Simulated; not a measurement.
## Single-point calculation of GdMg (part 1 of 2)

- system: GdMg (4 atoms in the cell)
- method: DFT, PBE, PAW with the program's default frozen-core files, scalar-relativistic, spin-polarised

The structure derives from an entry of the Crystallography Open Database. It belongs to a series of runs on one base structure; here: moments start +-, PAW files. Figures and captions count atoms from 1; the log counts them from 0 in places.

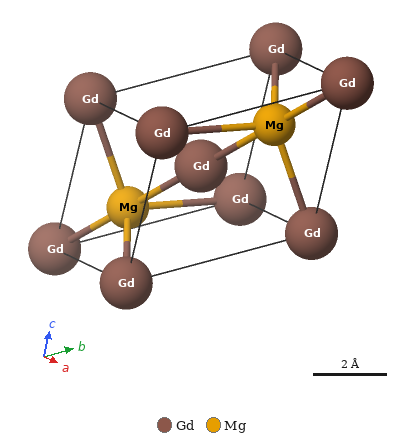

**Figure 1.** The input geometry (ball-and-stick view of the reduced cell, seen slightly off an axis). Near neighbours in the crystal (not all of them lie inside the picture): Gd has 8 Mg at 3.31 Å; Mg has 8 Gd at 3.31 Å.

## The input
```yaml
crystal:
  lattice:
    - [3.824, 3.824, 0.0]
    - [3.824, 0.0, 3.824]
    - [3.824, 0.0, -3.824]
  atoms:
    - { symbol: Gd, position: [0.0, 0.0, 0.0], spin: 7.0 }
    - { symbol: Gd, position: [0.0, 0.5, 0.5], spin: -7.0 }
    - { symbol: Mg, position: [0.5, 0.25, 0.75] }
    - { symbol: Mg, position: [0.5, 0.75, 0.25] }
magnetization:
  spin_polarized: true
kpoints:
  mp_grid: { grid: [8, 8, 8] }
scf:
  occupations: { method: fermi_dirac, width: 0.05 }
hamiltonian:
  xc: pbe
  pseudopotentials: { kind: paw }
output:
  forces: true
  stress: true
  eigenvalues: true
  populations: true
  write_density: true
  write_potential: true
  elf: true
  volumetric_format: npy
```

Run on 2 threads of Intel Xeon (Granite Rapids), 16 GiB of memory available, shared host.

Launched with:
```bash
dft run input.yaml --threads 2 --pin off --max-ram 6144MiB --backend cpu --events-out ev --progress --plain --runs-dir out
```

## The program's output
```
Gd: projections on atomic orbitals take those of the free atom [Kr 4d10] 4f7 5s2 5p6 5d1 6s2, of charge +0.00 (hamiltonian.pseudopotentials.projection_atoms); the dataset's partial waves leave at most 2.5e-4 of an orbital's norm unspanned inside its sphere
Engine: dft, x86_64-unknown-linux-gnu
Pseudopotentials: kind: paw
Pseudopotential: Gd, paw, valence charge 18, recommended cutoff 420 eV (normal), Gd.paw
Pseudopotential: Mg, paw, valence charge 10, recommended cutoff 420 eV (normal), Mg.paw
Functional definition: PBE
  parameter kappa = 0.804
  parameter beta = 0.06672455060314922
  exchange = pbe_x(kappa = kappa, mu = beta*pi^2/3)
  correlation = pbe_c(beta = beta)
Crystal: 4 atoms, lattice volume = 111.837 Å³
Basis set: ecut = 420 eV, 2133 PW (Γ), exchange–correlation on 80×80×80 points (8 copies of the dense FFT grid, shifted against one another)
Bands: 42, of which v1, the nominal top of the filled ones, is band 28 counted from 1 (27 counted from 0)
Symmetry: 48 space group operations
Space group: Fm-3m (ITA 225), of the structure as read, at distance tolerance 4.8e-5 Å
Magnetic group: BNS 225.121 (UNI 1623), of the structure as read, at distance tolerance 4.8e-5 Å
k-points: 29 of 512
Non-local potential: Gd, projectors of the file, l = 0: 3, l = 1: 2, l = 2: 2, l = 3: 3
Non-local potential: Mg, projectors of the file, l = 0: 3, l = 1: 2, l = 2: 1
PAW form: soft (Blöchl's): semilocal exchange-correlation on the pseudo side does not see the compensation charge
PAW one-centre angular grid: Gd, 590 points (default); XC on 64 Gauss nodes
PAW one-centre angular grid: Mg, 110 points (default); XC on 64 Gauss nodes
Initial density: superposition of atomic densities (chi_scale 0.1, normalization cell)
Starting moments: Σ|m| = 14 μB on 2 of 4 sites
Starting magnetic order: antiferromagnet; a translation exchanges its spin sublattices: spin-degenerate at every k-point
Initial wavefunctions: pseudopotential atomic-orbital guess
Functional: x = pbe(κ = 0.804, μ = 0.2195149727645171), c = pbe(β = 0.06672455060314922)
iter 1 solved again at ethr=6.48e-4 eV; its pass at ethr=3.10e-3 eV (dr2=3.63e-1 eV) is discarded
SCF iter   1: F=—  HF=-22512.081926 eV  |F-HF|=—  |Δ(HF+E_count)|=         —  Δρ=1.57e-2 (↑1.57e-2 ↓1.57e-2)  dr2=3.63e-1  dr2_m=1.75e-1  M=0.000 μB ∫|m|=14.086 μB  β_m=0.30  ethr=6.48e-4  ⟨swp⟩=1.2  Hψ=6172  notcnv=0
Mixer restart at iter 1: flushing history
preconditioner: auto → Kerker (q_TF=auto, 2.431 Å⁻¹)  [metal: Δε(μ)=0.014 eV  Ē_g=4.622 eV  σ=0.050 eV  W_gap=0.07  n_scr=26 (ndim 8)  ℏωp=17.2 eV  f_vac=0.000  D(μ)=7.70/eV (n_scr^D=64)]
spin=Collinear: Kerker preconditioning applied to the charge; magnetization (m = ρ↑ − ρ↓) channel mixes plain (no charge-response kernel on spin).
SCF iter   2: F=—  HF=-22512.167958 eV  |F-HF|=—  |Δ(HF+E_count)|=   8.60e-2  Δρ=1.33e-2 (↑1.33e-2 ↓1.33e-2)  dr2=2.92e-1  dr2_m=1.22e-1  M=0.000 μB ∫|m|=14.145 μB  β_m=0.43  ethr=6.48e-4  ⟨swp⟩=1.9  Hψ=1290  notcnv=0  defer=2
SCF iter   3: F=—  HF=-22512.389173 eV  |F-HF|=—  |Δ(HF+E_count)|=   2.21e-1  Δρ=5.16e-3 (↑5.16e-3 ↓5.16e-3)  dr2=4.61e-2  dr2_m=1.92e-2  M=0.000 μB ∫|m|=14.368 μB  β_m=0.62  ethr=5.22e-4  ⟨swp⟩=3.0  Hψ=2555  notcnv=0
SCF iter   4: F=—  HF=-22512.422957 eV  |F-HF|=—  |Δ(HF+E_count)|=   3.38e-2  Δρ=1.17e-3 (↑1.17e-3 ↓1.17e-3)  dr2=5.06e-3  dr2_m=4.03e-4  M=0.000 μB ∫|m|=14.519 μB  β_m=0.64  ethr=8.24e-5  ⟨swp⟩=2.9  Hψ=2723  notcnv=0  defer=27
SCF iter   5: F=—  HF=-22512.425295 eV  |F-HF|=—  |Δ(HF+E_count)|=   2.34e-3  Δρ=4.72e-4 (↑4.72e-4 ↓4.72e-4)  dr2=4.64e-4  dr2_m=9.48e-5  M=0.000 μB ∫|m|=14.523 μB  β_m=0.82  ethr=9.04e-6  ⟨swp⟩=2.0  Hψ=2257  notcnv=0  defer=27
SCF iter   6: F=—  HF=-22512.425648 eV  |F-HF|=—  |Δ(HF+E_count)|=   3.53e-4  Δρ=1.39e-4 (↑1.39e-4 ↓1.39e-4)  dr2=6.79e-5  dr2_m=2.16e-6  M=0.000 μB ∫|m|=14.532 μB  β_m=0.91  ethr=8.28e-7  ⟨swp⟩=2.0  Hψ=2194  notcnv=0  defer=27
SCF iter   7: F=—  HF=-22512.425663 eV  |F-HF|=—  |Δ(HF+E_count)|=   1.51e-5  Δρ=3.52e-5 (↑3.52e-5 ↓3.52e-5)  dr2=6.68e-6  dr2_m=7.23e-8  M=0.000 μB ∫|m|=14.532 μB  β_m=0.95  ethr=1.21e-7  ⟨swp⟩=2.7  Hψ=1833  notcnv=0  defer=27
SCF iter   8: F=—  HF=-22512.425665 eV  |F-HF|=—  |Δ(HF+E_count)|=   2.20e-6  Δρ=1.11e-5 (↑1.11e-5 ↓1.11e-5)  dr2=6.02e-7  dr2_m=3.58e-9  M=0.000 μB ∫|m|=14.533 μB  β_m=0.96  ethr=1.19e-8  ⟨swp⟩=2.0  Hψ=2016  notcnv=0  defer=27
SCF iter   9: F=—  HF=-22512.425665 eV  |F-HF|=—  |Δ(HF+E_count)|=   1.26e-7  Δρ=2.46e-6 (↑2.46e-6 ↓2.46e-6)  dr2=2.58e-8  dr2_m=4.24e-10  M=0.000 μB ∫|m|=14.533 μB  β_m=0.95  ethr=1.07e-9  ⟨swp⟩=2.0  Hψ=2006  notcnv=0  defer=27
SCF iter  10: F=-22512.425665 eV  HF=-22512.425665 eV  |F-HF|=8.16e-9  |Δ(HF+E_count)|=   1.80e-8  Δρ=2.24e-6 (↑2.24e-6 ↓2.24e-6)  dr2=1.26e-8  dr2_m=2.08e-9  M=0.000 μB ∫|m|=14.533 μB  ethr=4.60e-11  ⟨swp⟩=10.6  Hψ=7619  notcnv=0
SCF 1 converged in 10 iterations: F = -22512.425665 eV  dr2 = 1.26e-8
  greatest PAW one-centre occupation: 1.000 electrons in one spin orbital (limit 2), on the Mg atom at site 3 (counted from 0), in its partial waves of l = 0
```

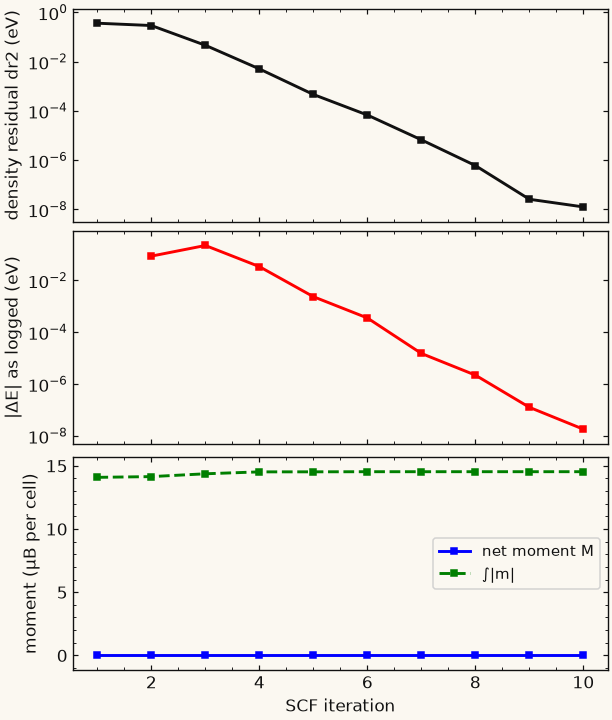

**Figure 2.** Convergence of the self-consistent field: density residual dr2, size of the energy change and magnetic moment against the SCF iteration. The residual falls at every step. The net moment stays at 0.0 μB per cell.

```
WARN: an SCF from ferromagnetic starting moments (-7.00, -7.00, 0.00, 0.00 Bohr magnetons, atom by atom) was not made, by what the run has read of turns of its moments that order reads lower: the deck asks for what bars it, or types moments that do (magnetization.spin_polarized, in the input reference, names some of the keys), or the run goes by scf.lower_state_search: light, the default, which as a rule tries one only behind a close that has lost an order of both signs, or on which an open d or half-filled 4f shell of a PAW file has lost a moment that was set nearer to Hund's than to what is left; or, under a Hubbard U, one that names an f shell that the input leaves bare beside given moments, or a larger moment for a shell of low spin that is given one. standard, with a start from the atoms, tries one behind each close (in a relaxation, ahead of its steps or at their end). To set out from that order, type those moments (crystal.atoms[].spin; where shells were raised to Hund's moment, beside crystal.symmetry.detect: false) under scf.lower_state_search: light. The bands of the close that named these starting moments, or of the one ahead of a search that led to it (under cold or Methfessel-Paxton smearing those of the Gaussian ahead of it) read a cost of -8.46 meV for the turn to them, carried on from a small turn
SCF converged after 10 iterations
Magnetization: 0.0000 μB (28.0000 up, 28.0000 down)
Absolute magnetization: 14.5327 μB (∫|ρ↑−ρ↓|, with the PAW one-centre terms)
Spin contamination: 7.0903 ħ² per cell (⟨S²⟩ above its minimum at these occupations)
Per-site moments (μB) at R_I (Å): [(7.089153203199561, 1.3660684719295733), (-7.089153203199561, 1.3660684719295733), (-7.339809096473595e-17, 1.3660684719295735), (7.33980909647359e-17, 1.3660684719295733)]
Free energy (F): -22512.425665 eV
Harris-Foulkes:  -22512.425665 eV  (|F-HF|=8.16e-9)
Internal energy: -22512.381414 eV  (E = F + TS)
E sigma→0 (E₀):  -22512.403540 eV
Entropy (-TS):   -0.044252 eV (-11.063 meV/atom)
Fermi energy:    9.445780 eV
--- Per-component energies (eV) ---
  E_band       = -793.847226
  E_kinetic    = 951.652616
  E_local      = -7551.037447  (includes V_loc(G=0)·N_el)
  E_nonlocal   = 774.107081
  E_hartree    = 2936.721042
  E_xc         = -521.432007
  E_vxc        = -576.632605  (∫ρ·V_xc dr)
  E_paw        = -13485.208932  (= ΣΔE_a)
  E_vpaw       = -265.371165  (= ΣTr[D̂ρ^β])
  E_aug_tail   = -0.000002  (compensation charges beyond the density's cutoff)
  E_ewald      = -5617.183765
  E_smearing   = -0.044252  (= −TS)
  E_closure    = 0.000000  (closes the sum)
  Σ components = -22512.425665   (vs F -22512.425665, Δ=0.00e0)
--- Forces (eV/Å), atoms counted from 1 ---
  atom   1  Gd    -0.00000000    -0.00000000     0.00000000
  atom   2  Gd     0.00000000     0.00000000     0.00000000
  atom   3  Mg     0.00000000    -0.00000000     0.00000000
  atom   4  Mg     0.00000000     0.00000000     0.00000000
  max |Σ_I F_I| component: 3.70e-28 eV/Å
--- Stress (GPa, compression-positive) ---
        0.248637       0.000000      -0.000000
        0.000000       0.248637       0.000000
       -0.000000       0.000000       0.248637
  P = ⅓ Tr σ = 0.2486 GPa (2.486 kbar)
--- Band table (eV; the first three rows and the last of 58) ---
  k-point 0 ↑: bands = ["-65.9102", "-65.9100", "-35.7883", "-32.6772", "-32.6660", "-32.6660", "-32.6660", "-32.6644", "-32.6644", "-32.6644", "-13.2187", "-13.2187", "-13.2187", "-10.9135", "-10.9135", "-10.9135", "3.8657", "4.7397", "4.7574", "4.7574", "4.7574", "4.7905", "4.7905", "4.7905", "8.1152", "8.1152", "8.1152", "9.1515", "9.1515", "9.7710", "9.9299", "9.9299", "9.9299", "9.9462", "9.9462", "9.9462", "11.5506", "13.3429", "13.3429", "13.3429", "13.3532", "13.3532"]
  k-point 1 ↑: bands = ["-65.9102", "-65.9101", "-35.7883", "-32.6807", "-32.6659", "-32.6659", "-32.6659", "-32.6645", "-32.6645", "-32.6610", "-13.2196", "-13.2185", "-13.2185", "-10.9165", "-10.9146", "-10.9146", "4.0232", "4.7408", "4.7567", "4.7574", "4.7574", "4.7888", "4.7888", "4.7906", "7.8953", "8.2182", "8.2182", "9.1957", "9.1957", "9.8448", "9.9180", "9.9299", "9.9299", "9.9464", "9.9519", "9.9519", "11.9109", "12.4973", "12.8554", "12.8554", "12.8846", "13.1226"]
```

Cost: the run behind this (4 atoms in its input) needed 4.9 s of wall time on 2 threads of Intel Xeon 6975P-C (Granite Rapids). The machine was shared, so the time is rough. The program was a development build.
